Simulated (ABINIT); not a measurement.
**Mg2Ge: phonon calculation (part 1 of 3)**

- system: Mg2Ge (Fm-3m, 3 atoms in the cell)
- method: Kohn-Sham DFT of a periodic cell, LDA, spin-orbit coupling, HGH LDA, no spin polarisation (ABINIT 10.8.3)

The structure derives from an entry of the Crystallography Open Database.

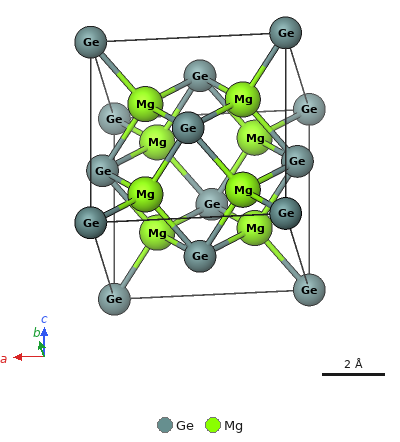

*The structure (ball-and-stick view of the cell 4 times as large as that of the calculation, set on its symmetry axes, seen at an oblique angle).*

Input file
```
# Datasets
ndtset 3

# Pseudopotentials
pp_dirpath "./"
pseudos "Ge.hgh, Mg.hgh"

# Structure
acell 3*1.0
rprim
     0.0000000000     6.0263366114     6.0263366114
     6.0263366114     0.0000000000     6.0263366114
     6.0263366114     6.0263366114     0.0000000000
ntypat 2
znucl 32 12
natom 3
typat 1 2 2
xred
            0.0            0.0            0.0
            3/4            3/4            3/4
            1/4            1/4            1/4

# Plane-wave basis
ecut 16.0

# k points
ngkpt 6 6 6
nshiftk 4
shiftk
     0.5000000000     0.5000000000     0.5000000000
     0.5000000000     0.0000000000     0.0000000000
     0.0000000000     0.5000000000     0.0000000000
     0.0000000000     0.0000000000     0.5000000000

# Exchange and correlation
ixc 7

# Bands and occupations
nband 8
occopt 1

# Spin
nspinor 2
nspden 1
so_psp 2*1

# SCF cycle
nstep 80
diemac 6.0

# Output
prteig 0
prtebands 0
prtwf 0
prtden 0
prtpot 0

# Dataset 1: ground state
kptopt1 1
tolvrs1 1.0e-15
prtwf1 1

# Dataset 2: derivatives of the wave functions by k
iscf2 -3
rfelfd2 2
rfdir2 1 1 1
getwfk2 1
kptopt2 2
nqpt2 1
qpt2 0.0 0.0 0.0
tolwfr2 1.0e-18
prtwf2 1

# Dataset 3: response at q = 0 to electric field, atomic displacements
rfelfd3 3
rfphon3 1
rfatpol3 1 3
rfdir3 1 1 1
getwfk3 1
getddk3 2
kptopt3 2
nqpt3 1
qpt3 0.0 0.0 0.0
tolvrs3 1.0e-8
```

File mrgddb.in
```
merged_DDB
Mg2Ge
2
runo_DS1_DDB
runo_DS3_DDB
```

File anaddb.abi
```
ddb_filepath "merged_DDB"
output_file "anaddb.abo"
outdata_prefix "ana"
asr 1
chneut 1
dipdip 1
dieflag 1
enunit 0
nfreq 1
frmin 0.0
frmax 0.0
eivec 1
nph1l 1
qph1l 0.0 0.0 0.0 1.0
nph2l 3
qph2l
  1.0 0.0 0.0 0.0
  0.0 1.0 0.0 0.0
  0.0 0.0 1.0 0.0
```

Run on 1 thread of Arm Neoverse V2, 24 GiB of memory available, shared host.

Run as:
```bash
abinit run.abi > log 2>&1
mrgddb < mrgddb.in > mrgddb.log 2>&1
anaddb anaddb.abi > anaddb.log 2>&1
```

Log
```
.Version 10.8.3 of ABINIT
 DATASET    1 : space group Fm -3 m (#225); Bravais cF (face-center cubic)
================================================================================
 Values of the parameters that define the memory need for DATASET  1.
     intxc =       0    ionmov =       0      iscf =       7    lmnmax =       9
     lnmax =       9     mgfft =      32  mpssoang =       5    mqgrid =    3001
     natom =       3  nloc_mem =       1    nspden =       1   nspinor =       2
    nsppol =       1      nsym =      48    n1xccc =       0    ntypat =       2
    occopt =       1   xclevel =       1
       mpw =        1351          nfft =       32768          nkpt =          28
================================================================================
================================================================================

 DATASET    2 : space group Fm -3 m (#225); Bravais cF (face-center cubic)
================================================================================
 Values of the parameters that define the memory need for DATASET  2 (RF).
     intxc =       0      iscf =      -3    lmnmax =       9     lnmax =       9
     mgfft =      32  mpssoang =       5    mqgrid =    3001     natom =       3
  nloc_mem =       1    nspden =       1   nspinor =       2    nsppol =       1
      nsym =      48    n1xccc =       0    ntypat =       2    occopt =       1
   xclevel =       1
      nfft =       32768          nkpt =         432
================================================================================
================================================================================

 DATASET    3 : space group Fm -3 m (#225); Bravais cF (face-center cubic)
================================================================================
 Values of the parameters that define the memory need for DATASET  3 (RF).
     intxc =       0      iscf =       7    lmnmax =       9     lnmax =       9
     mgfft =      32  mpssoang =       5    mqgrid =    3001     natom =       3
  nloc_mem =       1    nspden =       1   nspinor =       2    nsppol =       1
      nsym =      48    n1xccc =       0    ntypat =       2    occopt =       1
   xclevel =       1
      nfft =       32768          nkpt =         432
================================================================================
================================================================================

--------------------------------------------------------------------------------
------------- Echo of variables that govern the present computation ------------
--------------------------------------------------------------------------------
 -outvars: echo values of preprocessed input variables --------
            acell      1.0000000000E+00  1.0000000000E+00  1.0000000000E+00 Bohr
              amu      7.26100000E+01  2.43050000E+01
           diemac      6.00000000E+00
             ecut      1.60000000E+01 Hartree
           getddk1          0
           getddk2          0
           getddk3          2
           getwfk1          0
           getwfk2          1
           getwfk3          1
             iscf1          7
             iscf2         -3
             iscf3          7
              ixc           7
           jdtset        1    2    3
                       outvar_i_n : Printing only first  50 k-points.
           kptopt1          1
           kptopt2          2
           kptopt3          2
         kptrlatt        6   -6    6     -6    6    6     -6   -6    6
          kptrlen      7.23160393E+01
            natom           3
            nband1          8
            nband2          8
            nband3          8
           ndtset           3
            ngfft          32      32      32
             nkpt1         28
             nkpt2        432
             nkpt3        432
             nqpt1          0
             nqpt2          1
             nqpt3          1
          nspinor           2
            nstep          80
             nsym          48
           ntypat           2
        optdriver1          0
        optdriver2          1
        optdriver3          1
           prtden           0
        prtebands           0
           prteig           0
            prtwf1          1
            prtwf2          1
            prtwf3          0
           rfelfd1          0
           rfelfd2          2
           rfelfd3          3
           rfphon1          0
           rfphon2          0
           rfphon3          1
            rprim      0.0000000000E+00  6.0263366114E+00  6.0263366114E+00
                       6.0263366114E+00  0.0000000000E+00  6.0263366114E+00
                       6.0263366114E+00  6.0263366114E+00  0.0000000000E+00
           shiftk      5.00000000E-01  5.00000000E-01  5.00000000E-01
          spgroup         225
           tolvrs1     1.00000000E-15
           tolvrs2     0.00000000E+00
           tolvrs3     1.00000000E-08
           tolwfr1     0.00000000E+00
           tolwfr2     1.00000000E-18
           tolwfr3     0.00000000E+00
            typat      1  2  2
                       outvars : Printing only first  50 k-points.
           xangst      0.0000000000E+00  0.0000000000E+00  0.0000000000E+00
                       4.7834999967E+00  4.7834999967E+00  4.7834999967E+00
                       1.5944999989E+00  1.5944999989E+00  1.5944999989E+00
            xcart      0.0000000000E+00  0.0000000000E+00  0.0000000000E+00
                       9.0395049171E+00  9.0395049171E+00  9.0395049171E+00
                       3.0131683057E+00  3.0131683057E+00  3.0131683057E+00
             xred      0.0000000000E+00  0.0000000000E+00  0.0000000000E+00
                       7.5000000000E-01  7.5000000000E-01  7.5000000000E-01
                       2.5000000000E-01  2.5000000000E-01  2.5000000000E-01
            znucl       32.00000   12.00000

================================================================================

 chkinp: Checking input parameters for consistency, jdtset=   1.

 chkinp: Checking input parameters for consistency, jdtset=   2.

 chkinp: Checking input parameters for consistency, jdtset=   3.

================================================================================
== DATASET  1 ==================================================================

--- !DatasetInfo
iteration_state: {dtset: 1, }
dimensions: {natom: 3, nkpt: 28, mband: 8, nsppol: 1, nspinor: 2, nspden: 1, mpw: 1351, }
cutoff_energies: {ecut:  16.0, pawecutdg:  -1.0, }
electrons: {nelect:   8.00000000E+00, charge:   0.00000000E+00, occopt:   1.00000000E+00, tsmear:   1.00000000E-02, }
meta: {optdriver: 0, ionmov: 0, optcell: 0, iscf: 7, paral_kgb: 0, }
...

 Exchange-correlation functional for the present dataset will be:
  LDA: Perdew-Wang 92 LSD fit to Ceperley-Alder data - ixc=7
  J.P.Perdew and Y.Wang, PRB 45, 13244 (1992)

 Real(R)+Recip(G) space primitive vectors, cartesian coordinates (Bohr,Bohr^-1):
 R(1)=  0.0000000  6.0263366  6.0263366  G(1)= -0.0829691  0.0829691  0.0829691
 R(2)=  6.0263366  0.0000000  6.0263366  G(2)=  0.0829691 -0.0829691  0.0829691
 R(3)=  6.0263366  6.0263366  0.0000000  G(3)=  0.0829691  0.0829691 -0.0829691
 Unit cell volume ucvol=  4.3771371E+02 bohr^3
 Angles (23,13,12)=  6.00000000E+01  6.00000000E+01  6.00000000E+01 degrees

 getcut: wavevector=  0.0000  0.0000  0.0000  ngfft=  32  32  32
         ecut(hartree)=     16.000   => boxcut(ratio)=   2.08524

--- Pseudopotential description ------------------------------------------------
- pspini: atom type   1  psp file is ./Ge.hgh
  32.00000   4.00000     10605                znucl, zion, pspdat
    3    1    2    0      2001   0.00000      pspcod,pspxc,lmax,lloc,mmax,r2well

 pspatm : COMMENT -
  the projectors are not normalized,
  so that the KB energies are not consistent with
  definition in PRB44, 8503 (1991).
  However, this does not influence the results obtained hereafter.

- pspini: atom type   2  psp file is ./Mg.hgh
  12.00000   2.00000     10605                znucl, zion, pspdat
    3    1    1    0      2001   0.00000      pspcod,pspxc,lmax,lloc,mmax,r2well

 pspatm : COMMENT -
  the projectors are not normalized,
  so that the KB energies are not consistent with
  definition in PRB44, 8503 (1991).
  However, this does not influence the results obtained hereafter.

  -5.58299475E+01                                ecore*ucvol(ha*bohr**3)
--------------------------------------------------------------------------------

================================================================================

--- !BeginCycle
iteration_state: {dtset: 1, }
solver: {iscf: 7, nstep: 80, nline: 4, wfoptalg: 0, }
tolerances: {tolvrs: 1.00E-15, }
...

     iter   Etot(hartree)      deltaE(h)  residm     vres2
 ETOT  1  -5.8228648311749    -5.823E+00 8.917E-03 1.125E+01
 ETOT  2  -5.8262671031395    -3.402E-03 6.781E-07 3.398E-01
 ETOT  3  -5.8263081331606    -4.103E-05 5.042E-07 2.737E-02
 ETOT  4  -5.8263126992011    -4.566E-06 4.020E-08 1.441E-03
 ETOT  5  -5.8263129260343    -2.268E-07 1.232E-09 1.385E-05
 ETOT  6  -5.8263129281186    -2.084E-09 2.733E-11 5.097E-08
 ETOT  7  -5.8263129281243    -5.688E-12 2.074E-13 9.828E-10
 ETOT  8  -5.8263129281246    -3.082E-13 1.277E-14 7.081E-12
 ETOT  9  -5.8263129281246    -1.510E-14 3.320E-16 2.796E-14
 ETOT 10  -5.8263129281246     1.155E-14 1.336E-17 1.173E-16

 At SCF step   10       vres2   =  1.17E-16 < tolvrs=  1.00E-15 =>converged.

 Cartesian components of stress tensor (hartree/bohr^3)
  sigma(1 1)=  9.71497010E-05  sigma(3 2)=  0.00000000E+00
  sigma(2 2)=  9.71497010E-05  sigma(3 1)=  0.00000000E+00
  sigma(3 3)=  9.71497010E-05  sigma(2 1)=  0.00000000E+00

--- !ResultsGS
iteration_state: {dtset: 1, }
comment   : Summary of ground state results
lattice_vectors:
- [  0.0000000,   6.0263366,   6.0263366, ]
- [  6.0263366,   0.0000000,   6.0263366, ]
- [  6.0263366,   6.0263366,   0.0000000, ]
lattice_lengths: [   8.52253,    8.52253,    8.52253, ]
lattice_angles: [ 60.000,  60.000,  60.000, ] # degrees, (23, 13, 12)
lattice_volume:   4.3771371E+02
convergence: {deltae:  1.155E-14, res2:  1.173E-16, residm:  1.336E-17, diffor: null, }
etotal    :  -5.82631293E+00
entropy   :   0.00000000E+00
fermie    :   1.73347762E-01
cartesian_stress_tensor: # hartree/bohr^3
- [  9.71497010E-05,   0.00000000E+00,   0.00000000E+00, ]
- [  0.00000000E+00,   9.71497010E-05,   0.00000000E+00, ]
- [  0.00000000E+00,   0.00000000E+00,   9.71497010E-05, ]
pressure_GPa:  -2.8582E+00
xred      :
- [  0.0000E+00,   0.0000E+00,   0.0000E+00, Ge]
- [  7.5000E-01,   7.5000E-01,   7.5000E-01, Mg]
- [  2.5000E-01,   2.5000E-01,   2.5000E-01, Mg]
cartesian_forces: # hartree/bohr
- [ -0.00000000E+00,  -0.00000000E+00,  -0.00000000E+00, ]
- [ -0.00000000E+00,  -0.00000000E+00,  -0.00000000E+00, ]
- [ -0.00000000E+00,  -0.00000000E+00,  -0.00000000E+00, ]
force_length_stats: {min:   0.00000000E+00, max:   0.00000000E+00, mean:   0.00000000E+00, }
...

 Integrated electronic density in atomic spheres:
 ------------------------------------------------
 Atom  Sphere_radius  Integrated_density
    1        2.00000          1.72006726
    2        2.00000          0.33824399
    3        2.00000          0.33824399
================================================================================

 ----iterations are completed or convergence reached----
```

Run time: the LDA phonon run with spin-orbit coupling behind this took 17 min of wall time on one thread of Arm Neoverse V2. The machine was shared with other jobs.
